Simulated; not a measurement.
# GeH5 (doublet): correlated methods under varied settings at distance Ge1–H5 along a hydrogen transfer = 1.817 Å

What do other methods and options give for GeH5 (doublet) at this geometry, and how long do they take?

Method: the settings change from run to run; program: unnamed code, Gaussian basis.

10 further runs of the same task are left out: 2 for a mislabelled method, 5 that didn't finish, 3 set aside as unsound or not needed.

### Step 1. The system

The geometry derives from fragments relaxed apart (PBE0/def2-TZVP) and kept rigid, so it is no stationary point. A hydrogen atom is moved between rigid fragments. No spin-orbit coupling is included. The filled d shell of Ge may be among the frozen orbitals whatever the setting's name suggests; the logs give the count.

6 atoms, charge 0, spin multiplicity 2.

Atoms are counted from 1 here; the program's logs count them from 0.

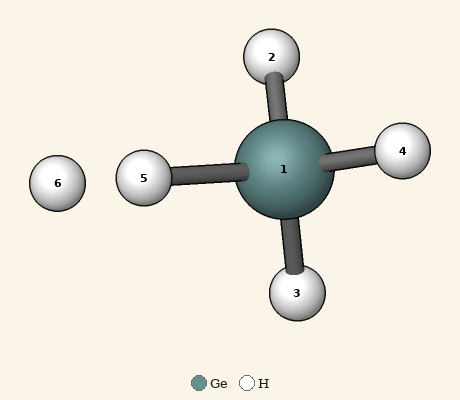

The geometry (germanium teal, hydrogen white); atoms are numbered from 1 in the order of the file.

### Step 2. NEVPT2(3,5)/cc-pVDZ

Input file in.yaml:

```yaml
crystal:
  periodic: [false, false, false]
  atoms:
    - {symbol: Ge, position_ang: [-0.041790, 0.000000, 0.000000]}
    - {symbol: H, position_ang: [-0.553240, 1.446599, 0.000000]}
    - {symbol: H, position_ang: [-0.553240, -0.723300, 1.252791]}
    - {symbol: H, position_ang: [-0.553240, -0.723299, -1.252792]}
    - {symbol: H, position_ang: [1.775210, 0.000000, 0.000000]}
    - {symbol: H, position_ang: [2.896210, 0.000000, 0.000000]}
basis:
  gaussian: {orbitals: cc-pVDZ, fitting: {mean_field: def2-universal-jkfit}}
magnetization: {spin_polarized: false, initial_magnetization: 1}
correlation: {method: sc_nevpt2, electrons: outside_noble_gas, active_space: {window: {electrons: 3, orbitals: 5}, states: [{multiplicity: 2, weights: [1, 0.5, 0.5]}], root: 0}}
accuracy: high
```

Command:

```console
dft run in.yaml --threads 1 --pin off --events-out ev --progress --plain --max-ram 2393MiB
```

Standard output:

```text
Functional definition: HF
  name "HF"
  cite "Fock, Z. Phys. 61, 126 (1930) doi:10.1007/BF01340294"
  parent pbe
  exchange = exact_x
  correlation = 0
356 factors; integrals over basis functions are off by at most 4.4e-1 eV
mean field evaluation 1: about -56547.6843 eV, gradient 8.9e0 eV
mean field evaluation 2: about -56548.2102 eV, gradient 2.4e0 eV
mean field evaluation 4: about -56548.2884 eV, gradient 5.3e-1 eV
mean field evaluation 8: about -56548.3097 eV, gradient 1.1e-8 eV
mean field -56548.30973193 eV, -2078.1120528276 hartree, gradient 1.1e-8 eV, S^2 0.750000; 0 other end points of the search recorded, 0 dependent functions left out
reference -56548.30973193 eV, -2078.1120528276 hartree; 19, 18 occupied and 33, 34 virtual orbitals, 356 factors
state -56549.11532782 eV, -2078.1416579302 hartree
state -56543.63731140 eV, -2077.9403445399 hartree
state -56542.78781036 eV, -2077.9091259527 hartree
state -56549.11532782 eV, -2078.1416579302 hartree; corrected -56552.04548998 eV, -2078.2493394036 hartree
state -56543.63731140 eV, -2077.9403445399 hartree; corrected -56546.64100761 eV, -2078.0507283398 hartree
state -56542.78781036 eV, -2077.9091259527 hartree; corrected -56545.80397879 eV, -2078.0199680981 hartree
state -56548.49923437 eV, -2078.1190169137 hartree
state -56542.28973285 eV, -2077.8908219419 hartree
state -56542.25358650 eV, -2077.8894935880 hartree
state -56548.49923437 eV, -2078.1190169137 hartree; corrected -56551.79015102 eV, -2078.2399558700 hartree
state -56542.28973285 eV, -2077.8908219419 hartree; corrected -56545.52962396 eV, -2078.0098857440 hartree
state -56542.25358650 eV, -2077.8894935880 hartree; corrected -56545.53748410 eV, -2078.0101745986 hartree
state -56549.11532782 eV, -2078.1416579302 hartree; corrected -56552.04548998 eV, -2078.2493394036 hartree
state -56543.63731140 eV, -2077.9403445399 hartree; corrected -56546.64100761 eV, -2078.0507283398 hartree
state -56542.78781036 eV, -2077.9091259527 hartree; corrected -56545.80397879 eV, -2078.0199680981 hartree
2 active orbitals were swapped for others, from the solution at -56545.38544434 eV, -2078.0045872408 hartree to that at -56546.16386176 eV, -2078.0331935532 hartree; typed "places" are swapped only where nearly empty or full, and so, without "given_window_search", are "orbital_numbers", "shells" and a window whose orbitals a file names under [Active]
Total energy: -56552.04548998 eV, -2078.2493394036 hartree
```

Run time: 7.5 s. Hardware: 1 thread of Arm Neoverse V1, shared host.

From the report: 50 determinants; active occupations (of the averaged states) 1.75, 0.88, 0.25, 0.11, 0.01.

### Step 3. BCCD/def2-mTZVP

Input file in.yaml:

```yaml
crystal:
  periodic: [false, false, false]
  atoms:
    - {symbol: Ge, position_ang: [-0.041790, 0.000000, 0.000000]}
    - {symbol: H, position_ang: [-0.553240, 1.446599, 0.000000]}
    - {symbol: H, position_ang: [-0.553240, -0.723300, 1.252791]}
    - {symbol: H, position_ang: [-0.553240, -0.723299, -1.252792]}
    - {symbol: H, position_ang: [1.775210, 0.000000, 0.000000]}
    - {symbol: H, position_ang: [2.896210, 0.000000, 0.000000]}
basis:
  gaussian: {orbitals: def2-mTZVP}
magnetization: {spin_polarized: true, initial_magnetization: 1}
hamiltonian: {xc: {name: r2SCAN}}
correlation: {method: bccd, electrons: outside_noble_gas}
scf: {lower_state_search: off}
```

Same command.

Standard output:

```text
Functional definition: r2SCAN
  name "r2SCAN"
  cite "Furness, Kaplan, Ning, Perdew & Sun, J. Phys. Chem. Lett. 11, 8208 (2020) doi:10.1021/acs.jpclett.0c02405"
  cite "Furness, Kaplan, Ning, Perdew & Sun, J. Phys. Chem. Lett. 11, 9248 (2020) doi:10.1021/acs.jpclett.0c03077"
  parent r2scan
  parameter k0 = 0.174
  parameter k1 = 0.065
  parameter a1 = 4.9479
  exchange = r2scan_x(k0 = k0, k1 = k1, a1 = a1)
  correlation = r2scan_c
these checks for a lower state are left out or cut short: stability, starts, cluster_reference, orbital_swaps, neighbouring_geometries, increment
523 factors; integrals over basis functions are off by at most 6.1e-4 eV
mean field evaluation 1: about -56595.6719 eV, gradient 1.3e1 eV
mean field evaluation 2: about -56595.6720 eV, gradient 1.3e1 eV
mean field evaluation 4: about -56596.1513 eV, gradient 1.7e0 eV
mean field evaluation 8: about -56596.1660 eV, gradient 3.3e-2 eV
mean field evaluation 16: about -56596.1660 eV, gradient 6.4e-6 eV
mean field -56596.16596353 eV, -2079.8707369005 hartree, gradient 6.4e-6 eV, S^2 0.765037; 0 other end points of the search recorded, 0 dependent functions left out
14 core orbitals not correlated: weight in the atoms' cores, before any rotation towards them, 0.999 or more for the frozen orbitals, at most 0.000 for the correlated occupied ones
reference -56548.58838576 eV, -2078.1222931667 hartree; 5, 4 occupied and 32, 33 virtual orbitals, 523 factors
second order -2.77347854 eV of doubles, -0.26390224 eV of singles
cycle   1  -3.47200407 eV  change   -4.4e-1 eV  update   6.0e-2
cycle   2  -3.68063626 eV  change   -2.1e-1 eV  update   2.3e-2
cycle   3  -3.71559896 eV  change   -3.5e-2 eV  update   8.3e-3
cycle   4  -3.71957521 eV  change   -4.0e-3 eV  update   4.0e-3
cycle   5  -3.72115258 eV  change   -1.6e-3 eV  update   1.5e-3
cycle   6  -3.72159995 eV  change   -4.5e-4 eV  update   5.4e-4
cycle   7  -3.72188619 eV  change   -2.9e-4 eV  update   2.6e-4
cycle   8  -3.72196505 eV  change   -7.9e-5 eV  update   1.1e-4
cycle   9  -3.72195004 eV  change    1.5e-5 eV  update   3.3e-5
cycle  10  -3.72195466 eV  change   -4.6e-6 eV  update   9.6e-6
Total energy: -56552.31034042 eV, -2078.2590724776 hartree
Checks for a lower state left out: stability, starts, cluster_reference, orbital_swaps, neighbouring_geometries, increment
```

Run time: 2.7 s. Hardware: 1 thread of Arm Neoverse V1, shared host.

From the report: ⟨S²⟩ of the determinant 0.765 (pure doublet: 0.75); correlation -3.7220 eV; largest double amplitude 0.07.

### Step 4. CCSD(T)/cc-pVDZ

Edit in.yaml of step 3 so:

```diff
@@ -10,6 +10,5 @@
 basis:
-  gaussian: {orbitals: def2-mTZVP}
+  gaussian: {orbitals: cc-pVDZ}
 magnetization: {spin_polarized: true, initial_magnetization: 1}
-hamiltonian: {xc: {name: r2SCAN}}
-correlation: {method: bccd, electrons: outside_noble_gas}
-scf: {lower_state_search: off}
+hamiltonian: {xc: {name: PBE}}
+correlation: {method: ccsd_t, electrons: outside_noble_gas, diis_vectors: 4}
```

The command is unchanged.

Standard output:

```text
Functional definition: PBE
  name "PBE"
  cite "Perdew, Burke & Ernzerhof, Phys. Rev. Lett. 77, 3865 (1996) doi:10.1103/PhysRevLett.77.3865"
  parent pbe
  parameter kappa = 0.804
  parameter beta = 0.06672455060314922
  exchange = pbe_x(kappa = kappa, mu = beta*pi^2/3)
  correlation = pbe_c(beta = beta)
541 factors; integrals over basis functions are off by at most 1.3e-3 eV
mean field evaluation 1: about -56586.1964 eV, gradient 8.5e0 eV
mean field evaluation 2: about -56586.1948 eV, gradient 8.5e0 eV
mean field evaluation 4: about -56586.7705 eV, gradient 9.8e-1 eV
mean field evaluation 8: about -56586.7776 eV, gradient 3.0e-2 eV
mean field evaluation 16: about -56586.7776 eV, gradient 4.3e-6 eV
mean field -56586.77763217 eV, -2079.5257220869 hartree, gradient 4.3e-6 eV, S^2 0.756012; 0 other end points of the search recorded, 0 dependent functions left out
14 core orbitals not correlated: weight in the atoms' cores, before any rotation towards them, 0.999 or more for the frozen orbitals, at most 0.000 for the correlated occupied ones
reference -56547.82110880 eV, -2078.0940962585 hartree; 5, 4 occupied and 33, 34 virtual orbitals, 541 factors
second order -3.56492212 eV of doubles, -0.30887231 eV of singles
cycle   1  -4.45153356 eV  change   -5.8e-1 eV  update   5.5e-2
cycle   2  -4.66394441 eV  change   -2.1e-1 eV  update   2.0e-2
cycle   3  -4.67691530 eV  change   -1.3e-2 eV  update   5.9e-3
cycle   4  -4.67942393 eV  change   -2.5e-3 eV  update   2.8e-3
cycle   5  -4.67944336 eV  change   -1.9e-5 eV  update   1.0e-3
cycle   6  -4.67963793 eV  change   -1.9e-4 eV  update   3.3e-4
cycle   7  -4.67975531 eV  change   -1.2e-4 eV  update   1.5e-4
cycle   8  -4.67975081 eV  change    4.5e-6 eV  update   6.8e-5
cycle   9  -4.67973702 eV  change    1.4e-5 eV  update   2.6e-5
cycle  10  -4.67972306 eV  change    1.4e-5 eV  update   7.3e-6
cycle  11  -4.67972013 eV  change    2.9e-6 eV  update   2.8e-6
perturbative correction -0.09177786 eV, -0.0033727740 hartree
Total energy: -56552.59260678 eV, -2078.2694455752 hartree
```

Run time: 2.4 s. Hardware: 1 thread of Arm Neoverse V1, shared host.

From the report: ⟨S²⟩ of the determinant 0.756 (pure doublet: 0.75); correlation -4.7715 eV; T1 0.025; largest double amplitude 0.05. The orbitals are Kohn-Sham ones, so correlation energy and T1 don't compare with those on Hartree-Fock orbitals.

### Step 5. CCSDT on ROHF/cc-pVDZ

Edit in.yaml of step 4 so:

```diff
@@ -11,4 +11,4 @@
   gaussian: {orbitals: cc-pVDZ}
-magnetization: {spin_polarized: true, initial_magnetization: 1}
-hamiltonian: {xc: {name: PBE}}
-correlation: {method: ccsd_t, electrons: outside_noble_gas, diis_vectors: 4}
+magnetization: {spin_polarized: false, initial_magnetization: 1}
+correlation: {method: ccsdt, electrons: outside_noble_gas, diis_vectors: 1}
+output: {forces: true}
```

The command is unchanged.

Standard output:

```text
Functional definition: HF
  name "HF"
  cite "Fock, Z. Phys. 61, 126 (1930) doi:10.1007/BF01340294"
  parent pbe
  exchange = exact_x
  correlation = 0
1005 factors; integrals over basis functions are off by at most 2.3e-7 eV
mean field evaluation 1: about -56547.6698 eV, gradient 8.9e0 eV
mean field evaluation 2: about -56547.6839 eV, gradient 8.9e0 eV
mean field evaluation 4: about -56548.2744 eV, gradient 9.4e-1 eV
mean field evaluation 8: about -56548.3106 eV, gradient 8.7e-2 eV
mean field evaluation 16: about -56548.2565 eV, gradient 9.3e-1 eV
mean field -56548.31076455 eV, -2078.1120907755 hartree, gradient 1.2e-6 eV, S^2 0.750000; 0 other end points of the search recorded, 0 dependent functions left out
mean field evaluation 32: about -56548.5658 eV, gradient 1.4e-4 eV
14 core orbitals not correlated: weight in the atoms' cores, before any rotation towards them, 0.999 or more for the frozen orbitals, at most 0.000 for the correlated occupied ones
reference -56548.31076455 eV, -2078.1120907755 hartree; 5, 4 occupied and 33, 34 virtual orbitals, 1005 factors
second order -3.40855101 eV of doubles, -0.11245848 eV of singles
cycle   1  -4.18737898 eV  change   -6.6e-1 eV  update   6.9e-2
cycle   2  -4.54679901 eV  change   -3.6e-1 eV  update   3.2e-2
cycle   3  -4.57087239 eV  change   -2.4e-2 eV  update   1.2e-2
cycle   4  -4.58467791 eV  change   -1.4e-2 eV  update   7.0e-3
cycle   5  -4.58249241 eV  change    2.2e-3 eV  update   3.3e-3
cycle   6  -4.58188365 eV  change    6.1e-4 eV  update   1.4e-3
cycle   7  -4.58032920 eV  change    1.6e-3 eV  update   6.9e-4
cycle   8  -4.58017226 eV  change    1.6e-4 eV  update   3.3e-4
cycle   9  -4.57996975 eV  change    2.0e-4 eV  update   1.7e-4
cycle  10  -4.57997205 eV  change   -2.3e-6 eV  update   9.8e-5
cycle  11  -4.57994880 eV  change    2.3e-5 eV  update   6.2e-5
cycle  12  -4.57996703 eV  change   -1.8e-5 eV  update   3.8e-5
cycle  13  -4.57997257 eV  change   -5.5e-6 eV  update   2.3e-5
cycle  14  -4.57998334 eV  change   -1.1e-5 eV  update   1.5e-5
cycle  15  -4.57998873 eV  change   -5.4e-6 eV  update   9.8e-6
cycle  16  -4.57999468 eV  change   -6.0e-6 eV  update   6.5e-6
cycle  17  -4.57999775 eV  change   -3.1e-6 eV  update   4.2e-6
cycle  18  -4.57999992 eV  change   -2.2e-6 eV  update   2.7e-6
cycle  19  -4.58000106 eV  change   -1.1e-6 eV  update   1.8e-6
cycle  20  -4.58000212 eV  change   -1.1e-6 eV  update   1.2e-6
cycle  21  -4.58000283 eV  change   -7.1e-7 eV  update   8.1e-7
cycle  22  -4.58000329 eV  change   -4.7e-7 eV  update   5.2e-7
cycle  23  -4.58000348 eV  change   -1.8e-7 eV  update   3.4e-7
the calculation of the forces begins
Total energy: -56552.89076803 eV, -2078.2804027988 hartree
Atom 0 at    -0.041790     0.000000     0.000000 Å, force     0.419917    -0.000000     0.000000 eV/Å
Atom 1 at    -0.553240     1.446599     0.000000 Å, force     0.007307     0.217061    -0.000000 eV/Å
Atom 2 at    -0.553240    -0.723300     1.252791 Å, force     0.007307    -0.108530     0.187980 eV/Å
Atom 3 at    -0.553240    -0.723299    -1.252792 Å, force     0.007307    -0.108530    -0.187980 eV/Å
Atom 4 at     1.775210     0.000000     0.000000 Å, force     0.829683    -0.000000    -0.000000 eV/Å
Atom 5 at     2.896210     0.000000     0.000000 Å, force    -1.271520     0.000000     0.000000 eV/Å
Dipole moment:    -0.096698     0.000000     0.000000 e Å
```

Wall time 73 s (1 thread of Arm Neoverse V1, shared host); peak memory 0.84 GiB.

From the report: correlation -4.5800 eV; T1 0.030; largest double amplitude 0.06.

### Step 6. All runs side by side

Where basis and cores are those of an earlier UCCSDT(Q)/cc-pVDZ run (-56552.8948 eV), and the state is the same kind, the miss against it is given.

```
                                          level         correlated  functions  energy (eV)  from UCCSDT(Q) (meV)   time
NEVPT2(3,5)/cc-pVDZ (lowest root of an average)  outside noble gas         52  -56552.0455                        7.5 s
           BCCD/def2-mTZVP (on r2SCAN orbitals)  outside noble gas         51  -56552.3103                        2.7 s
              CCSD(T)/cc-pVDZ (on PBE orbitals)  outside noble gas         52  -56552.5926                 302.2  2.4 s
                          CCSDT on ROHF/cc-pVDZ  outside noble gas         52  -56552.8908                   4.0   73 s
```

### Step 7. Summary of results

| quantity | value |
| --- | --- |
| runs | 4 |
| quickest | CCSD(T)/cc-pVDZ (on PBE orbitals), 2.4 s |
| slowest | CCSDT on ROHF/cc-pVDZ, 73 s |

**Reading.** Total energies in different bases, with other cores or another treatment of relativity can't be set against each other. CCSDT on ROHF/cc-pVDZ took 31 times as long as CCSD(T)/cc-pVDZ (on PBE orbitals); the jobs differ in more than the method. Among the correlated runs with a miss given, it spans +4 to +302 meV. Cores frozen from Kohn-Sham orbitals shift the total energy.
